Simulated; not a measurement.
# LiF (Fm-3m): In_Li, q = +2

Aim: the structure, spin and electronic states of In_Li in LiF (Fm-3m) with charge +2. The model is a cell of 54 host atoms with 1 Li taken out and 1 In put in.

Calculated with an electronic-structure code; plane-wave PAW DFT, PBEsol; relaxation and single points of a defect supercell at fixed charge in a uniform background.

### Step 1. The structure

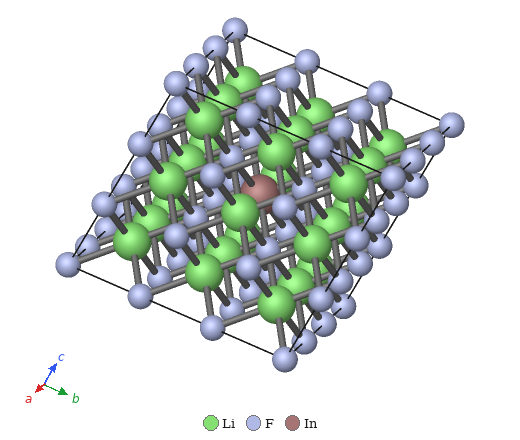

The starting structure, seen from a free direction (lithium green, fluorine light blue, indium brown). Bonds to atoms that aren't drawn are left out. Some periodic images of atoms are drawn too.

The cell holds 54 atoms: 26 Li, 27 F and 1 In. Its edges and angles: a = 8.499 Å, b = 8.499 Å, c = 8.499 Å, α = 60.0°, β = 60.0°, γ = 60.0°. It derives from LiF (space group Fm-3m). Nearest the centre at fractional (0.667, 0.667, 0.333): In51 at 0.00 Å, F28 at 2.00 Å, F34 at 2.00 Å, F32 at 2.00 Å, F44 at 2.00 Å, F46 at 2.00 Å, F50 at 2.00 Å, Li13 at 2.83 Å. The cell carries charge +2.

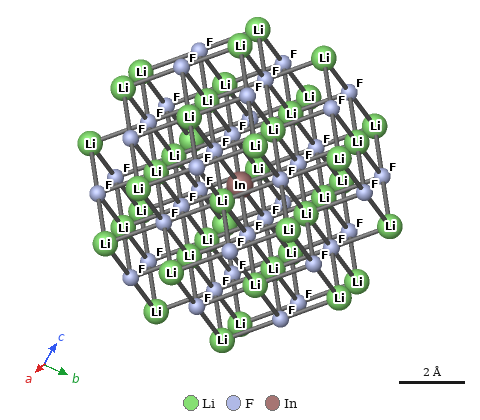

The atoms within 5 Å of the centre.

As a file:

```xyz
54
Lattice="0.0000 6.0099 6.0099 6.0099 0.0000 6.0099 6.0099 6.0099 0.0000" Properties=species:S:1:pos:R:3 pbc="T T T"
Li    0.0000    0.0000    0.0000
F     2.0033    2.0033    2.0033
Li    2.0033    2.0033    0.0000
F     4.0066    4.0066    2.0033
Li    4.0066    4.0066    0.0000
F     6.0099    6.0099    2.0033
Li    2.0033    0.0000    2.0033
F     4.0066    2.0033    4.0066
Li    4.0066    2.0033    2.0033
F     6.0099    4.0066    4.0066
Li    6.0099    4.0066    2.0033
F     8.0132    6.0099    4.0066
Li    4.0066    0.0000    4.0066
F     6.0099    2.0033    6.0099
Li    6.0099    2.0033    4.0066
F     8.0132    4.0066    6.0099
Li    8.0132    4.0066    4.0066
F    10.0165    6.0099    6.0099
Li    0.0000    2.0033    2.0033
F     2.0033    4.0066    4.0066
Li    2.0033    4.0066    2.0033
F     4.0066    6.0099    4.0066
Li    4.0066    6.0099    2.0033
F     6.0099    8.0132    4.0066
Li    2.0033    2.0033    4.0066
F     4.0066    4.0066    6.0099
Li    4.0066    4.0066    4.0066
F     6.0099    6.0099    6.0099
Li    6.0099    6.0099    4.0066
F     8.0132    8.0132    6.0099
Li    4.0066    2.0033    6.0099
F     6.0099    4.0066    8.0132
Li    6.0099    4.0066    6.0099
F     8.0132    6.0099    8.0132
Li    8.0132    6.0099    6.0099
F    10.0165    8.0132    8.0132
Li    0.0000    4.0066    4.0066
F     2.0033    6.0099    6.0099
Li    2.0033    6.0099    4.0066
F     4.0066    8.0132    6.0099
Li    4.0066    8.0132    4.0066
F     6.0099   10.0165    6.0099
Li    2.0033    4.0066    6.0099
F     4.0066    6.0099    8.0132
Li    4.0066    6.0099    6.0099
F     6.0099    8.0132    8.0132
Li    6.0099    8.0132    6.0099
F     8.0132   10.0165    8.0132
Li    4.0066    4.0066    8.0132
F     6.0099    6.0099   10.0165
In    6.0099    6.0099    8.0132
F     8.0132    8.0132   10.0165
Li    8.0132    8.0132    8.0132
F    10.0165   10.0165   10.0165
```

Screening for the image-charge correction: ε∞ = 2.09, ε0 = 9.46, from a response run on this crystal (DFPT, PBEsol) at that run's own cell.

The cell's shortest repeat is 8.5 Å.

### Step 2. Geometry, PBEsol

Random displacements of about 0.05 Å break the site symmetry at the start, so that the relaxation can reach a distorted minimum if there is one. Forces are taken at one point at (¼, ¼, ¼). The cell holds 2 electrons fewer than the neutral one, with a uniform background that keeps it neutral on the whole.

qp2.relax/input.yaml reads:

```yaml
crystal:
  lattice:
    - [0.0, 2.00329385, 2.00329385]
    - [2.00329385, 0.0, 2.00329385]
    - [2.00329385, 2.00329385, 0.0]
  atoms:
    - { symbol: Li, position: [0.0, 0.0, 0.0] }
    - { symbol: F, position: [0.5, 0.5, 0.5] }
  supercell: [3, 3, 3]
  defects: [{ substitution: { at: 50, symbol: In } }]
total_charge: 2
basis:
  ecutwfc: 420
  xc_grid: 2
hamiltonian:
  xc: pbesol
  pseudopotentials: { kind: paw, paw: { folder: soft_1 }, xc_functional: pbe }
kpoints:
  mp_grid: { grid: [1, 1, 1], shift: [0.25, 0.25, 0.25] }
scf:
  occupations: { method: fixed }
  max_iter: 100
output:
  forces: true
  charged_corrections: { epsilon: 2.09, static_epsilon: 9.46 }
relax:
  f_tol: 0.02
  max_steps: 80
  random_displacement: { amplitude: 0.05, seed: 7813 }
checkpoint:
  write: "../qp2.relax.run"
  compress: false
  write_wavefunctions: true
  write_every: 100000
```

Launch:

```
dft run input.yaml --threads 4 --pin off --max-ram 7536MiB --backend cpu --events-out ev --progress --plain --runs-dir out
```

Numbers of over 12 decimals in the logs are rounded to 6 here.

Log:

```text
[... repeated set-up lines and file paths are left out, and long positions are rounded to six places ...]
Engine: dft, aarch64-unknown-linux-gnu
Pseudopotentials: kind: paw
Pseudopotential: Li, paw, valence charge 3, recommended cutoff 420 eV (normal), soft_1/Li.paw
Pseudopotential: F, paw, valence charge 7, recommended cutoff 420 eV (normal), soft_1/F.paw
Pseudopotential: In, paw, valence charge 13, recommended cutoff 420 eV (normal), soft_1/In.paw
Functional definition: PBEsol
  exchange = pbesol_x
  correlation = pbesol_c
Crystal: 54 atoms, lattice volume = 434.138 Å³
Basis set: ecut = 420 eV, 8441 PW (Γ), exchange–correlation on 120×120×120 points (8 copies of the dense FFT grid, shifted against one another)
Bands: 193, of which v1, the nominal top of the filled ones, is band 139 counted from 1 (138 counted from 0)
Symmetry: 1 space group operations
k-points: 1
Non-local potential: Li, projectors of the file, l = 0: 3, l = 1: 2, l = 2: 1
Non-local potential: F, projectors of the file, l = 0: 2, l = 1: 2, l = 2: 1
Non-local potential: In, projectors of the file, l = 0: 2, l = 1: 2, l = 2: 2, l = 3: 1
PAW form: soft (Blöchl's): semilocal exchange-correlation on the pseudo side does not see the compensation charge
PAW frozen core: F, regenerated for the run's functional, and the local potential with it (the file was generated under x = pbe(κ = 0.804, μ = 0.219515), c = pbe(β = 0.066725))
PAW frozen core: In, regenerated for the run's functional, and the local potential with it (the file was generated under x = pbe(κ = 0.804, μ = 0.219515), c = pbe(β = 0.066725))
PAW one-centre angular grid: Li, 110 points (default); XC on 64 Gauss nodes
PAW one-centre angular grid: F, 110 points (default); XC on 64 Gauss nodes
PAW one-centre angular grid: In, 590 points (default); XC on 64 Gauss nodes
Initial density: superposition of atomic densities (chi_scale 0.1, normalization cell, long waves kept (reshape's long-wave potential 0.49 eV rms))
Initial wavefunctions: pseudopotential atomic-orbital guess
Functional: x = pbesol(κ = 0.804, μ = 0.123457), c = pbesol(β = 0.046)
SCF iter   1: F=—  HF=-32505.817198 eV  |F-HF|=—  |Δ(HF+E_count)|=         —  Δρ=7.50e-2  dr2=1.63e1  ethr=3.10e-3  ⟨swp⟩=5.0  Hψ=636  notcnv=0  defer=50
preconditioner: auto → Resta (q_TF=auto, 2.533 Å⁻¹)  ε∞=2.8  [insulator: Δε(μ)=4.558 eV  Ē_g=20.125 eV  n_scr=112 (ndim 8)  ℏωp=26.8 eV  f_vac=0.000  ε∞_Penn≈2.8]
SCF iter   2: F=—  HF=-32504.474826 eV  |F-HF|=—  |Δ(HF+E_count)|=    1.34e0  Δρ=3.83e-2  dr2=3.81e0  ethr=3.10e-3  ⟨swp⟩=3.0  Hψ=295  notcnv=0  defer=50
SCF iter   3: F=—  HF=-32504.823918 eV  |F-HF|=—  |Δ(HF+E_count)|=   3.49e-1  Δρ=1.50e-2  dr2=6.08e-1  ethr=1.37e-3  ⟨swp⟩=3.0  Hψ=261  notcnv=0  defer=50
SCF iter   4: F=—  HF=-32504.753125 eV  |F-HF|=—  |Δ(HF+E_count)|=   7.08e-2  Δρ=2.87e-3  dr2=2.92e-2  ethr=2.19e-4  ⟨swp⟩=2.0  Hψ=316  notcnv=0  defer=51
SCF iter   5: F=—  HF=-32504.766445 eV  |F-HF|=—  |Δ(HF+E_count)|=   1.33e-2  Δρ=8.26e-4  dr2=2.12e-3  ethr=1.05e-5  ⟨swp⟩=2.0  Hψ=257  notcnv=0  defer=52
SCF iter   6: F=—  HF=-32504.769005 eV  |F-HF|=—  |Δ(HF+E_count)|=   2.56e-3  Δρ=6.45e-4  dr2=9.38e-4  ethr=7.62e-7  ⟨swp⟩=2.0  Hψ=258  notcnv=0  defer=52
SCF iter   7: F=—  HF=-32504.768786 eV  |F-HF|=—  |Δ(HF+E_count)|=   2.19e-4  Δρ=6.18e-5  dr2=1.43e-5  ethr=3.37e-7  ⟨swp⟩=2.0  Hψ=257  notcnv=0  defer=52
SCF iter   8: F=-32504.768796 eV  HF=-32504.768798 eV  |F-HF|=2.03e-6  |Δ(HF+E_count)|=   1.23e-5  Δρ=3.16e-5  dr2=2.69e-6  ethr=3.60e-9  ⟨swp⟩=4.0  Hψ=487  notcnv=0
SCF 1 converged in 8 iterations: F = -32504.768796 eV  dr2 = 2.69e-6
  greatest PAW one-centre occupation: 1.000 electrons in one spin orbital (limit 2), on the Li atom at site 20 (counted from 0), in its partial waves of l = 0
relax step   1: F+E_penalty+E_count = -32504.76879641 eV  Δ(F+E_penalty+E_count) = +0.000e0 eV  max|allowed force component| = 1.474e0 eV/Å  Δτ_max = 0.0000 Å  (8 SCF iters, dr2 threshold 1.00e-5 eV, accepted)
[... the SCF cycles and remarks between the steps are left out from here to the last step ...]
relax step   2: F+E_penalty+E_count = -32506.00990185 eV  Δ(F+E_penalty+E_count) = -1.241e0 eV  max|allowed force component| = 5.915e-1 eV/Å  Δτ_max = 0.0925 Å  (6 SCF iters, dr2 threshold 1.00e-4 eV, accepted)
relax step   3: F+E_penalty+E_count = -32506.46718486 eV  Δ(F+E_penalty+E_count) = -4.573e-1 eV  max|allowed force component| = 8.462e-2 eV/Å  Δτ_max = 0.1097 Å  (7 SCF iters, dr2 threshold 2.19e-5 eV, accepted)
relax step   4: F+E_penalty+E_count = -32506.47852044 eV  Δ(F+E_penalty+E_count) = -1.134e-2 eV  max|allowed force component| = 1.379e-2 eV/Å  Δτ_max = 0.0171 Å  (6 SCF iters, dr2 threshold 4.48e-7 eV, accepted)
iter 1 solved again at ethr=9.87e-11 eV; its pass at ethr=3.10e-3 eV (dr2=2.74e-7 eV) is discarded
SCF iter   1: F=—  HF=-32506.478627 eV  |F-HF|=—  |Δ(HF+E_count)|=         —  Δρ=1.11e-5  dr2=2.73e-7  ethr=9.87e-11  ⟨swp⟩=1.0  Hψ=460  notcnv=0  defer=49
SCF iter   2: F=—  HF=-32506.478521 eV  |F-HF|=—  |Δ(HF+E_count)|=   1.07e-4  Δρ=2.76e-6  dr2=2.37e-8  ethr=3.60e-11  ⟨swp⟩=2.0  Hψ=556  notcnv=0
SCF iter   3: F=-32506.478521 eV  HF=-32506.478521 eV  |F-HF|=6.94e-9  |Δ(HF+E_count)|=   1.09e-8  Δρ=1.53e-6  dr2=8.56e-9  ethr=8.51e-12  ⟨swp⟩=2.0  Hψ=422  notcnv=0
SCF 5 converged in 3 iterations: F = -32506.478521 eV  dr2 = 8.56e-9
relax step   5: F+E_penalty+E_count = -32506.47852058 eV  Δ(F+E_penalty+E_count) = -1.468e-7 eV  max|allowed force component| = 1.381e-2 eV/Å  Δτ_max = 0.0000 Å  (3 SCF iters, accepted)
NSCF: frozen V_eff on 1 k-points
the band table was solved once a step of the walk had ended and its energy, with any forces and stress, was formed, with the checks that follow a solve (917 applications of the Hamiltonian). They found nothing against the state; [...]
SCF converged after 3 iterations
Free energy (F): -32506.478521 eV
Harris-Foulkes:  -32506.478521 eV  (|F-HF|=6.94e-9)
Internal energy: -32506.478521 eV  (E = F + TS)
E sigma→0 (E₀):  -32506.478521 eV
Fermi energy:    1.685258 eV
--- Per-component energies (eV) ---
  E_band       = -3009.623413
  E_kinetic    = 6014.346373
  E_local      = -18364.337449  (includes V_loc(G=0)·N_el)
  E_nonlocal   = 2189.165648
  E_hartree    = 6441.328784
  E_xc         = -2433.712659
  E_vxc        = -3050.903853  (∫ρ·V_xc dr)
  E_paw        = -10084.640830  (= ΣΔE_a)
  E_vpaw       = -2680.577851  (= ΣTr[D̂ρ^β])
  E_aug_tail   = 0.026104  (compensation charges beyond the density's cutoff)
  E_ewald      = -16270.036347
  E_core_change = 1.381855  (= ΣΔE_core)
  E_smearing   = -0.000000  (= −TS)
  E_closure    = -0.000000  (closes the sum)
  E_deformation_potential = 32.727113  (in the stress; not in F)
  Σ components = -32506.478521   (vs F -32506.478521, Δ=0.00e0)
--- Forces (eV/Å), atoms counted from 1 ---
  atom   1  Li     0.00107562     0.00046566    -0.01075575
  atom   2  F     -0.01018663    -0.00845702     0.00095729
  [... 25 atoms left out ...]
  atom  28  F      0.00197545     0.00265273     0.01067819
  [... 3 atoms left out ...]
  atom  32  F      0.00145103     0.01124580     0.00395577
  [... 1 atom left out ...]
  atom  34  F     -0.01226873    -0.00274133    -0.00166242
  atom  35  Li     0.00353846    -0.00062877    -0.00508243
  [... 8 atoms left out ...]
  atom  44  F      0.01074608     0.00381263     0.00326250
  [... 1 atom left out ...]
  atom  46  F     -0.00218176    -0.01053279    -0.00260888
  atom  47  Li    -0.00030982     0.00363147    -0.00788841
  [... 2 atoms left out ...]
  atom  50  F     -0.00244559    -0.00120473    -0.01173248
  atom  51  In     0.00131375    -0.00210800     0.00051466
  [... 1 atom left out ...]
  atom  53  Li     0.00478372     0.00148244    -0.00139197
  [... 1 atom left out ...]
  max |Σ_I F_I| component: 2.81e-5 eV/Å
--- Charged-cell corrections in eV (Makov–Payne, q = +2.000 e, ε = 9.460) ---
  F (periodic)     = -32506.478521  (uncorrected; the corrections below are reported, never added to it)
  E_corr1          = +1.161237  (monopole, q²α_M/2εL)
  F Makov-Payne    = -32505.317283  (F + E_corr1; no measured alignment; for a localised charge, not one spread in a band: unchecked)
  no potential alignment in this run, which stands beside a crystal: run the host's input off dft write-host-input, and read the two finished runs by dft place-levels (neither reads a slab, a wire or a sheet, whose cell leaves a vacuum)
--- Band table (eV) ---
  k-point 0: bands = ["-38.4150", "-38.3996", "-38.3992", "-38.3989", [... 185 left out ...] "18.7669", "18.7671", "18.7919", "18.8533"]
--- Relaxed structure (5 steps of the walk, 5 accepted, 0 SCFs on fresh bases) ---
  F+E_penalty+E_count = -32506.47852058 eV   max|allowed force component| = 1.381e-2 eV/Å
  atoms:
    - { symbol: Li, position: [0.006089, 0.005141, -0.005637] }
    - { symbol: F, position: [0.167178, 0.166362, 0.165391] }
    [... 25 atoms left out ...]
    - { symbol: F, position: [0.496212, 0.495310, 0.503538] }
    [... 3 atoms left out ...]
    - { symbol: F, position: [0.496142, 0.836619, 0.162263] }
    [... 1 atom left out ...]
    - { symbol: F, position: [0.496947, 0.837291, 0.504276] }
    - { symbol: Li, position: [0.315190, 0.666323, 0.685335] }
    [... 8 atoms left out ...]
    - { symbol: F, position: [0.837466, 0.495361, 0.162182] }
    [... 1 atom left out ...]
    - { symbol: F, position: [0.838273, 0.496039, 0.504147] }
    - { symbol: Li, position: [0.667362, 0.314248, 0.685250] }
    [... 2 atoms left out ...]
    - { symbol: F, position: [0.838203, 0.837331, 0.162879] }
    - { symbol: In, position: [0.667181, 0.666328, 0.333228] }
    [... 1 atom left out ...]
    - { symbol: Li, position: [0.667562, 0.666485, 0.685196] }
    [... 1 atom left out ...]
```

It took 19 s on 4 threads of Arm Neoverse V1, shared host; peak memory 0.84 GiB; 70 s of CPU time.

Step by step:

| step | energy less that of the first step (eV) | largest force component (eV/Å) |
| --- | --- | --- |
| 1 | 0.0000 | 1.4738 |
| 2 | -1.2411 | 0.5915 |
| 3 | -1.6984 | 0.0846 |
| 4 | -1.7097 | 0.0138 |
| 5 | -1.7097 | 0.0138 |

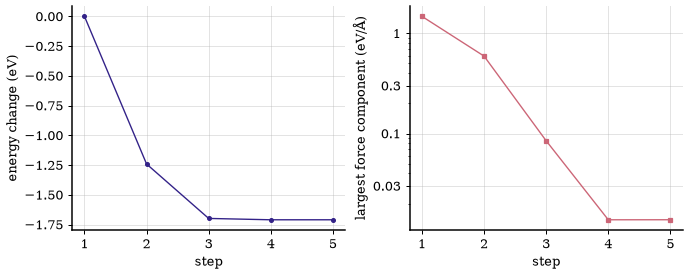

Energy and largest force along the relaxation.

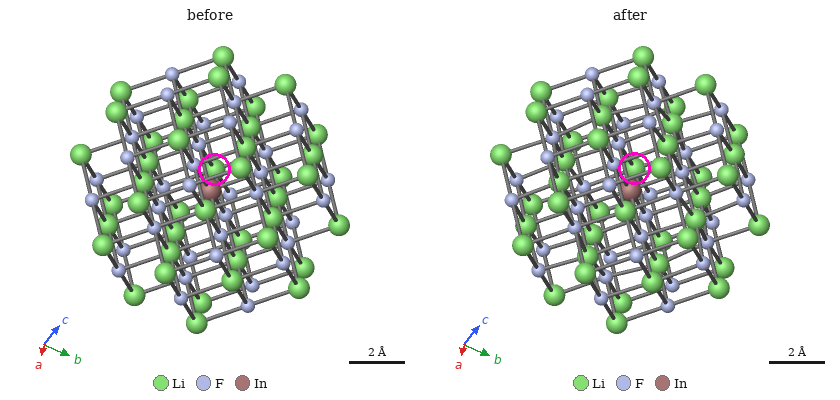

Before and after: the atoms that start within 5 Å of the centre. Li33, which moves most, is ringed if it is among them.

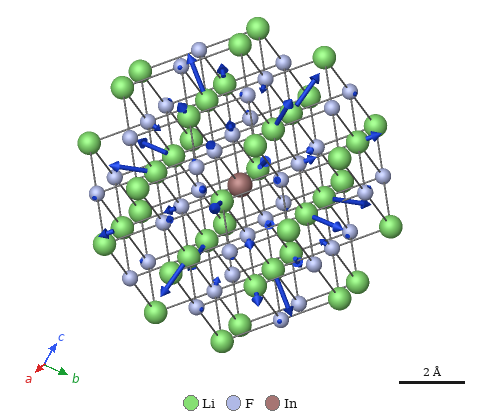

Displacements in the relaxation from the typed sites near the centre, exaggerated, the mean shift taken out; the longest in the cell stands for 0.16 Å.

The atoms that moved most (Å, from the sites as typed, ahead of the random displacement, the mean shift of all atoms taken out):

| atom | dx | dy | dz | length |
| --- | --- | --- | --- | --- |
| Li33 | -0.002 | -0.114 | -0.114 | 0.161 |
| Li53 | 0.113 | 0.114 | 0.003 | 0.161 |
| Li45 | -0.113 | -0.003 | -0.113 | 0.160 |
| Li39 | 0.113 | 0.003 | 0.113 | 0.160 |
| Li49 | -0.113 | -0.113 | -0.003 | 0.160 |
| Li15 | 0.003 | 0.113 | 0.113 | 0.160 |
| Li21 | 0.113 | -0.113 | -0.001 | 0.160 |
| Li13 | -0.113 | 0.000 | 0.113 | 0.160 |

The largest force component ends at 0.0138 eV/Å, within the tolerance of 0.02 eV/Å. The energy fell by 1.71 eV, counted from the randomly displaced start.

Neighbours of In51 at the end:

| atom | distance (Å) |
| --- | --- |
| F28 | 2.055 |
| F32 | 2.055 |
| F34 | 2.055 |
| F46 | 2.055 |
| F44 | 2.055 |
| F50 | 2.056 |
| Li35 | 2.992 |
| Li47 | 2.992 |
| Li9 | 2.992 |
| Li21 | 2.992 |
| Li37 | 2.993 |
| Li49 | 2.993 |
| Li13 | 2.993 |
| Li39 | 2.993 |
| Li15 | 2.993 |
| Li45 | 2.993 |

(Part 1 of 2 ends here.)

[Logs are printed without paths, hosts, clocks, repeated set-up lines and the standing remarks that a program may print on its own settings, such as how far it seeks lower states.]

[Hosts, paths, dates, database ids (printed as entryN), source tags and the programs' standing remarks are cut or masked in the printed files.]

[A defect's name tells the site on which it was built; relaxed atoms can leave that site.]

[For some hosts the program warned that the k-mesh of the response run may be too coarse for force constants and the static dielectric constant; such warnings are not shown here.]
